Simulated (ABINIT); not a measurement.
## LiF (P6_3mc): G0W0 in ABINIT against the wavefunction cutoff in GW

How does the gap of LiF (P6_3mc) converge in the wavefunction cutoff in GW?

Method: LDA and many-body steps on it, plane waves, in ABINIT 10.8.3.

### Step 1. The structure

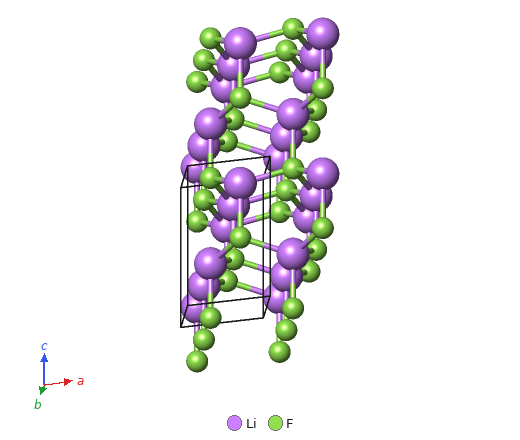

The cell as given, from a free direction (lithium purple, fluorine green). 2×3×2 cells are drawn. Some periodic images of atoms are drawn too.

As a file:

```cif
data_structure
_symmetry_space_group_name_H-M 'P6_3mc'
_symmetry_Int_Tables_number 186
_cell_length_a 3.0609
_cell_length_b 3.0609
_cell_length_c 4.8073
_cell_angle_alpha 90.000
_cell_angle_beta 90.000
_cell_angle_gamma 120.000
_cell_volume 39.01
loop_
_atom_site_label
_atom_site_type_symbol
_atom_site_symmetry_multiplicity
_atom_site_Wyckoff_symbol
_atom_site_fract_x
_atom_site_fract_y
_atom_site_fract_z
_atom_site_occupancy
Li1 Li 2 b 0.33333 0.66667 0.38115 1
F1 F 2 b 0.33333 0.66667 0.99384 1
```

The cell and positions are those that the Materials Project relaxed with its own functionals (PBE, PBE+U or r2SCAN), kept fixed. This is not the form that LiF usually takes at ambient conditions.

### Step 2. Screening, 3×3×2 mesh, 26 bands, screening to 106.1 eV

This step: ABINIT 10.8.3; RPA screening on LDA, plane waves, norm-conserving pseudopotentials.

The RPA dielectric matrix is built and inverted for each q.

Input file run.abi:

```
acell 3*1.0 Angstrom
rprim 
  3.060939817494 -0.000000000024 0.000000000000
  -1.530469908727 2.650851641417 0.000000000000
  0.000000000000 0.000000000000 4.807324570000
ntypat 2
znucl 3 9
natom 4
typat 1 1 2 2
xred 
  0.333333333333 0.666666666667 0.381154260000
  0.666666666667 0.333333333333 0.881154260000
  0.333333333333 0.666666666667 0.993843740000
  0.666666666667 0.333333333333 0.493843740000
pp_dirpath "pseudos"
pseudos "Li.upf, F.upf"
ecut 36
ngkpt 3 3 2
nshiftk 1
shiftk 0 0 0
kptopt 1
chksymbreak 0
istwfk *1
occopt 1
irdwfk 1
optdriver 3
nband 26
ecuteps 3.9
inclvkb 2
awtr 1
symchi 1
ecutwfn 10.8
indata_prefix "in"
outdata_prefix "out"
tmpdata_prefix "tmp"
```

Launch:

```sh
> OMP_NUM_THREADS=1 mpirun -n 4 abinit run.abi > log
```

What it wrote:

```text
.Version 10.8.3 of ABINIT. v10.8.2 released Aug 2026.

 Symmetries : space group P6_3 m c (#186); Bravais hP (primitive hexag.)
[... echo of the input left out ...]
== DATASET  1 ==================================================================
-   mpi_nproc: 4, omp_nthreads: 1 (-1 if OMP is not activated)

--- !DatasetInfo
iteration_state: {dtset: 1, }
dimensions: {natom: 4, nkpt: 6, mband: 26, nsppol: 1, nspinor: 1, nspden: 1, mpw: 470, }
cutoff_energies: {ecut:  10.8, pawecutdg:  -1.0, }
electrons: {nelect:   2.00000000E+01, charge:   0.00000000E+00, occopt:   1.00000000E+00, tsmear:   1.00000000E-02, }

 SCREENING: Calculation of the susceptibility and dielectric matrices

 Based on a program developped by R.W. Godby, V. Olevano, G. Onida, and L. Reining.
 Incorporated in ABINIT by V. Olevano, G.-M. Rignanese, and M. Torrent.
.Using double precision arithmetic ; gwpc =  8

[... cell and pseudopotentials left out ...]
--------------------------------------------------------------------------------

 ==== K-mesh for the wavefunctions ====
 Number of points in the irreducible wedge :     6
[... list of points left out ...]
 Together with 12 symmetry operations and time-reversal symmetry
 yields    18 points in the full Brillouin Zone.

 ==== Q-mesh for the screening function ====
 Number of points in the irreducible wedge :     6
[... list of points left out ...]
 Together with 12 symmetry operations and time-reversal symmetry
 yields    18 points in the full Brillouin Zone.

 setmesh: FFT mesh size selected  =    12x   12x   24
          total number of points  =         3456

 vcoul_init : cutoff-mode = AUXILIARY_FUNCTION
 q-points for optical limit:   1
     1)      0.000010    0.000020    0.000030

- screening: taking advantage of time-reversal symmetry
- Maximum band index for partially occupied states nbvw = 10
- Remaining bands to be divided among processors   nbcw = 16
- Number of bands treated by each node ~4

 Number of electrons calculated from density =   19.6354; Expected =   20.0000
 average of density, n =  0.074593
 r_s =    1.4737
 omega_plasma =   26.3454 [eV]

 calculating chi0 at frequencies [eV] :
  1    0.000000E+00    0.000000E+00
  2    0.000000E+00    2.634543E+01

--------------------------------------------------------------------------------
  q-point number  1        q = ( 0.000000, 0.000000, 0.000000) [r.l.u.]
--------------------------------------------------------------------------------
[... chi0 elements left out ...]
 For q-point:  0.000010 0.000020 0.000030
  dielectric constant =   1.8977
  dielectric constant without local fields =   1.9590

  Average fulfillment of the sum rule on Im[epsilon] for q-point    1 :     22.07  [%]
[... wings left out ...]
  q-point number  2        q = ( 0.333333, 0.000000, 0.000000) [r.l.u.]
--------------------------------------------------------------------------------
[... chi0 elements left out ...]
  Average fulfillment of the sum rule on Im[epsilon] for q-point    2 :     29.47  [%]

 [... 4 further q-points ...]
```

It took 1.7 s on 4 MPI ranks of Arm Neoverse V2, shared host; peak memory 0.07 GiB.

Numbers from this step:

```yaml
eps_infinity_with_local_fields_on_this_mesh_along_the_program_s_q_direction: 1.898
the_same_without_local_fields: 1.959
plasma_frequency: 26.35 eV
plane_waves_in_the_screening_matrix: 99
```

Local fields lower ε∞ by 3 %. On a Γ-centred mesh this coarse the value itself is usually too large, while a short band sum pulls it down.

### Step 3. 10.8 Ha

This step: G0W0 on LDA, plane waves, norm-conserving pseudopotentials.

Edit run.abi of step 2 so:

```diff
@@ -25,8 +25,15 @@
 irdwfk 1
-optdriver 3
+optdriver 4
 nband 26
+gwcalctyp 0
+ecutsigx 10.8
+symsigma 1
+nkptgw 1
+kptgw 
+  0.0000000000 0.0000000000 0.0000000000
+bdgw 
+  8 12
 ecuteps 3.9
-inclvkb 2
-awtr 1
-symchi 1
+irdscr 1
+ppmodel 1
 ecutwfn 10.8
```

What it wrote:

```text
.Version 10.8.3 of ABINIT. v10.8.2 released Aug 2026.

 Symmetries : space group P6_3 m c (#186); Bravais hP (primitive hexag.)
[... echo of the input left out ...]
== DATASET  1 ==================================================================
-   mpi_nproc: 4, omp_nthreads: 1 (-1 if OMP is not activated)

--- !DatasetInfo
iteration_state: {dtset: 1, }
dimensions: {natom: 4, nkpt: 6, mband: 26, nsppol: 1, nspinor: 1, nspden: 1, mpw: 470, }
cutoff_energies: {ecut:  10.8, pawecutdg:  -1.0, }
electrons: {nelect:   2.00000000E+01, charge:   0.00000000E+00, occopt:   1.00000000E+00, tsmear:   1.00000000E-02, }

 SIGMA: Calculation of the GW corrections

 Based on a program developped by R.W. Godby, V. Olevano, G. Onida, and L. Reining.
 Incorporated in ABINIT by V. Olevano, G.-M. Rignanese, and M. Torrent.
.Using double precision arithmetic ; gwpc =  8

[... cell and pseudopotentials left out ...]
--------------------------------------------------------------------------------

 ==== K-mesh for the wavefunctions ====
 Number of points in the irreducible wedge :     6
[... list of points left out ...]
 Together with 12 symmetry operations and time-reversal symmetry
 yields    18 points in the full Brillouin Zone.

 ==== Q-mesh for screening function ====
 Number of points in the irreducible wedge :     6
[... list of points left out ...]
 Together with 12 symmetry operations and time-reversal symmetry
 yields    18 points in the full Brillouin Zone.

 vcoul_init : cutoff-mode = AUXILIARY_FUNCTION
 q-points for optical limit:   1
     1)      0.000010    0.000020    0.000030
 setmesh: FFT mesh size selected  =    18x   18x   30
          total number of points  =         9720

 Number of electrons calculated from density =   19.6354; Expected =   20.0000
 average of density, n =  0.074593
 r_s =    1.4737
 omega_plasma =   26.3454 [eV]

 === KS Band Gaps ===
  >>>> For spin  1
   Minimum direct gap =   7.6288 [eV], located at k-point      :   0.0000  0.0000  0.0000
   Fundamental gap    =   7.6288 [eV], Top of valence bands at :   0.0000  0.0000  0.0000
                                       Bottom of conduction at :   0.0000  0.0000  0.0000
 SIGMA fundamental parameters:
 PLASMON POLE MODEL  1
 number of plane-waves for SigmaX                  439
 number of plane-waves for SigmaC and W             99
 number of plane-waves for wavefunctions           439
 number of bands                                    26
 number of independent spin polarizations            1
 number of spinorial components                      1
 number of k-points in IBZ                           6
 number of q-points in IBZ                           6
 number of symmetry operations                      12
 number of k-points in BZ                           18
 number of q-points in BZ                           18
 number of frequencies for dSigma/dE                 9
 frequency step for dSigma/dE [eV]                0.25
 number of omega for Sigma on real axis              0
 max omega for Sigma on real axis  [eV]           0.00
 zcut for avoiding poles [eV]                     0.10

 EPSILON^-1 parameters (SCR file):
 dimension of the eps^-1 matrix on file             99
 dimension of the eps^-1 matrix used                99
 number of plane-waves for wavefunctions           439
 number of bands                                    26
 number of q-points in IBZ                           6
 number of frequencies                               2
 number of real frequencies                          1
 number of imag frequencies                          1

 matrix elements of self-energy operator (all in [eV])

 Perturbative Calculation

--- !SelfEnergy_ee
iteration_state: {dtset: 1, }
kpoint     : [   0.000,    0.000,    0.000, ]
spin       : 1
KS_gap     :    7.629
QP_gap     :   12.094
Delta_QP_KS:    4.465
data: !SigmaeeData |
     Band     E0 <VxcDFT>   SigX SigC(E0)      Z dSigC/dE  Sig(E)    E-E0       E
        8  -2.904 -20.827 -27.232   4.146   0.839  -0.192 -22.722  -1.895  -4.799
        9  -2.904 -20.827 -27.232   4.146   0.839  -0.192 -22.722  -1.895  -4.799
       10  -2.751 -20.600 -26.930   4.098   0.840  -0.190 -22.476  -1.876  -4.627
       11   4.878  -9.532  -4.420  -2.234   0.900  -0.111  -6.942   2.589   7.467
       12   9.090 -11.480  -5.600  -2.147   0.889  -0.124  -8.160   3.320  12.410

== END DATASET(S) ==============================================================
================================================================================

 -outvars: echo values of variables after computation  --------
           etotal      0.0000000000E+00
            nband          26
             nkpt           6
          spgroup         186
 [... the other variables as echoed above ...]

 Calculation completed.
```

Run time: 1.6 s. Hardware: 4 MPI ranks; peak memory 0.07 GiB; 6 s of CPU time.

This step gave:

```yaml
g0w0_gap_on_the_points_computed: 12.09 eV
starting_gap_on_the_mesh: 7.629 eV
k_of_the_valence_top: 0, 0, 0
k_of_the_conduction_bottom: 0, 0, 0
z_at_the_valence_top: 0.84
z_at_the_conduction_bottom: 0.9
least_direct_g0w0_gap_on_the_computed_points: 12.09 eV
```

### Step 4. Screening, 3×3×2 mesh, 26 bands, screening to 106.1 eV

This step: RPA screening on LDA, plane waves, norm-conserving pseudopotentials.

Edit run.abi of step 3 so:

```diff
@@ -25,16 +25,9 @@
 irdwfk 1
-optdriver 4
+optdriver 3
 nband 26
-gwcalctyp 0
-ecutsigx 10.8
-symsigma 1
-nkptgw 1
-kptgw 
-  0.0000000000 0.0000000000 0.0000000000
-bdgw 
-  8 12
 ecuteps 3.9
-irdscr 1
-ppmodel 1
-ecutwfn 10.8
+inclvkb 2
+awtr 1
+symchi 1
+ecutwfn 18
 indata_prefix "in"
```

What it wrote:

```text
.Version 10.8.3 of ABINIT. v10.8.2 released Aug 2026.

 Symmetries : space group P6_3 m c (#186); Bravais hP (primitive hexag.)
[... echo of the input left out ...]
== DATASET  1 ==================================================================
-   mpi_nproc: 4, omp_nthreads: 1 (-1 if OMP is not activated)

--- !DatasetInfo
iteration_state: {dtset: 1, }
dimensions: {natom: 4, nkpt: 6, mband: 26, nsppol: 1, nspinor: 1, nspden: 1, mpw: 978, }
cutoff_energies: {ecut:  18.0, pawecutdg:  -1.0, }
electrons: {nelect:   2.00000000E+01, charge:   0.00000000E+00, occopt:   1.00000000E+00, tsmear:   1.00000000E-02, }

 SCREENING: Calculation of the susceptibility and dielectric matrices

 Based on a program developped by R.W. Godby, V. Olevano, G. Onida, and L. Reining.
 Incorporated in ABINIT by V. Olevano, G.-M. Rignanese, and M. Torrent.
.Using double precision arithmetic ; gwpc =  8

[... cell and pseudopotentials left out ...]
--------------------------------------------------------------------------------

 ==== K-mesh for the wavefunctions ====
 Number of points in the irreducible wedge :     6
[... list of points left out ...]
 Together with 12 symmetry operations and time-reversal symmetry
 yields    18 points in the full Brillouin Zone.

 ==== Q-mesh for the screening function ====
 Number of points in the irreducible wedge :     6
[... list of points left out ...]
 Together with 12 symmetry operations and time-reversal symmetry
 yields    18 points in the full Brillouin Zone.

 setmesh: FFT mesh size selected  =    18x   18x   30
          total number of points  =         9720

 vcoul_init : cutoff-mode = AUXILIARY_FUNCTION
 q-points for optical limit:   1
     1)      0.000010    0.000020    0.000030

- screening: taking advantage of time-reversal symmetry
- Maximum band index for partially occupied states nbvw = 10
- Remaining bands to be divided among processors   nbcw = 16
- Number of bands treated by each node ~4

 Number of electrons calculated from density =   19.9578; Expected =   20.0000
 average of density, n =  0.075818
 r_s =    1.4657
 omega_plasma =   26.5609 [eV]

 calculating chi0 at frequencies [eV] :
  1    0.000000E+00    0.000000E+00
  2    0.000000E+00    2.656086E+01

--------------------------------------------------------------------------------
  q-point number  1        q = ( 0.000000, 0.000000, 0.000000) [r.l.u.]
--------------------------------------------------------------------------------
[... chi0 elements left out ...]
 For q-point:  0.000010 0.000020 0.000030
  dielectric constant =   1.8418
  dielectric constant without local fields =   1.9004

  Average fulfillment of the sum rule on Im[epsilon] for q-point    1 :     22.48  [%]
[... wings left out ...]
  q-point number  2        q = ( 0.333333, 0.000000, 0.000000) [r.l.u.]
--------------------------------------------------------------------------------
[... chi0 elements left out ...]
  Average fulfillment of the sum rule on Im[epsilon] for q-point    2 :     29.79  [%]

 [... 4 further q-points ...]
```

Run time: 1.9 s. Hardware: 4 MPI ranks; peak memory 0.08 GiB; 7.3 s of CPU time.

Numbers from this step:

```
ε∞ with local fields, on this mesh, along the program's q direction : 1.842
the same without local fields                                       : 1.900
plasma frequency                                                    : 26.56 eV
plane waves in the screening matrix                                 : 99
```

### Step 5. 18 Ha

The self-energy is evaluated for the states that the input lists, and the levels follow from it, in one-shot runs by the linearised quasiparticle equation.

This step: G0W0 on LDA, plane waves, norm-conserving pseudopotentials.

Edit run.abi of step 4 so:

```diff
@@ -25,8 +25,15 @@
 irdwfk 1
-optdriver 3
+optdriver 4
 nband 26
+gwcalctyp 0
+ecutsigx 18
+symsigma 1
+nkptgw 1
+kptgw 
+  0.0000000000 0.0000000000 0.0000000000
+bdgw 
+  8 12
 ecuteps 3.9
-inclvkb 2
-awtr 1
-symchi 1
+irdscr 1
+ppmodel 1
 ecutwfn 18
```

What it wrote:

```text
.Version 10.8.3 of ABINIT. v10.8.2 released Aug 2026.

 Symmetries : space group P6_3 m c (#186); Bravais hP (primitive hexag.)
[... echo of the input left out ...]
== DATASET  1 ==================================================================
-   mpi_nproc: 4, omp_nthreads: 1 (-1 if OMP is not activated)

--- !DatasetInfo
iteration_state: {dtset: 1, }
dimensions: {natom: 4, nkpt: 6, mband: 26, nsppol: 1, nspinor: 1, nspden: 1, mpw: 978, }
cutoff_energies: {ecut:  18.0, pawecutdg:  -1.0, }
electrons: {nelect:   2.00000000E+01, charge:   0.00000000E+00, occopt:   1.00000000E+00, tsmear:   1.00000000E-02, }

 SIGMA: Calculation of the GW corrections

 Based on a program developped by R.W. Godby, V. Olevano, G. Onida, and L. Reining.
 Incorporated in ABINIT by V. Olevano, G.-M. Rignanese, and M. Torrent.
.Using double precision arithmetic ; gwpc =  8

[... cell and pseudopotentials left out ...]
--------------------------------------------------------------------------------

 ==== K-mesh for the wavefunctions ====
 Number of points in the irreducible wedge :     6
[... list of points left out ...]
 Together with 12 symmetry operations and time-reversal symmetry
 yields    18 points in the full Brillouin Zone.

 ==== Q-mesh for screening function ====
 Number of points in the irreducible wedge :     6
[... list of points left out ...]
 Together with 12 symmetry operations and time-reversal symmetry
 yields    18 points in the full Brillouin Zone.

 vcoul_init : cutoff-mode = AUXILIARY_FUNCTION
 q-points for optical limit:   1
     1)      0.000010    0.000020    0.000030
 setmesh: FFT mesh size selected  =    20x   20x   36
          total number of points  =        14400

 Number of electrons calculated from density =   19.9578; Expected =   20.0000
[...]
number of q-points in IBZ                           6
 number of symmetry operations                      12
 number of k-points in BZ                           18
 number of q-points in BZ                           18
 number of frequencies for dSigma/dE                 9
 frequency step for dSigma/dE [eV]                0.25
 number of omega for Sigma on real axis              0
 max omega for Sigma on real axis  [eV]           0.00
 zcut for avoiding poles [eV]                     0.10

 EPSILON^-1 parameters (SCR file):
 dimension of the eps^-1 matrix on file             99
 dimension of the eps^-1 matrix used                99
 number of plane-waves for wavefunctions           965
 number of bands                                    26
 number of q-points in IBZ                           6
 number of frequencies                               2
 number of real frequencies                          1
 number of imag frequencies                          1

 matrix elements of self-energy operator (all in [eV])

 Perturbative Calculation

--- !SelfEnergy_ee
iteration_state: {dtset: 1, }
kpoint     : [   0.000,    0.000,    0.000, ]
spin       : 1
KS_gap     :    7.629
QP_gap     :   12.304
Delta_QP_KS:    4.675
data: !SigmaeeData |
     Band     E0 <VxcDFT>   SigX SigC(E0)      Z dSigC/dE  Sig(E)    E-E0       E
        8  -2.904 -22.218 -29.643   4.686   0.826  -0.211 -24.479  -2.262  -5.165
        9  -2.904 -22.218 -29.643   4.686   0.826  -0.211 -24.479  -2.262  -5.165
       10  -2.751 -22.348 -29.697   4.687   0.825  -0.213 -24.543  -2.195  -4.946
       11   4.878  -9.795  -4.835  -2.205   0.901  -0.110  -7.315   2.480   7.358
       12   9.090 -12.128  -6.501  -2.075   0.885  -0.129  -8.983   3.145  12.235

== END DATASET(S) ==============================================================
================================================================================

 -outvars: echo values of variables after computation  --------
           etotal      0.0000000000E+00
            nband          26
             nkpt           6
          spgroup         186
 [... the other variables as echoed above ...]

 Calculation completed.
```

Run time: 1.6 s. Hardware: 4 MPI ranks; peak memory 0.08 GiB.

This step gave:

* G0W0 gap on the points computed: 12.30 eV
* starting gap on the mesh: 7.629 eV
* k of the valence top: 0, 0, 0
* k of the conduction bottom: 0, 0, 0
* Z at the valence top: 0.825
* Z at the conduction bottom: 0.901
* least direct G0W0 gap on the computed points: 12.30 eV

The gap on the mesh goes from 7.63 eV to 12.30 eV, a correction of +4.68 eV.

(Part 1 of 2 ends here.)

[Paths, hosts, dates, memory and timing lines, banners, echoed tables and standing remarks are left out of the program output.]

[Logs are printed without paths, hosts, clocks, repeated set-up lines and the standing remarks that a program may print on its own settings, such as how far it seeks lower states.]

[Runs of the session that timed out or met a known fault of the program may be left out.]

[Hosts, paths, dates, database ids (printed as entryN), source tags and the programs' standing remarks are cut or masked in the printed files.]

[G0W0 gaps are taken among the corrected bands and points alone; a level outside them can change the order at an edge.]

[Where the unnamed code stands beside ABINIT at settings called matched, ABINIT's density can come from a denser mesh and the files from another edition; pairs whose starting gaps differed by over 0.03 eV were left out, so agreement reads better than it is.]
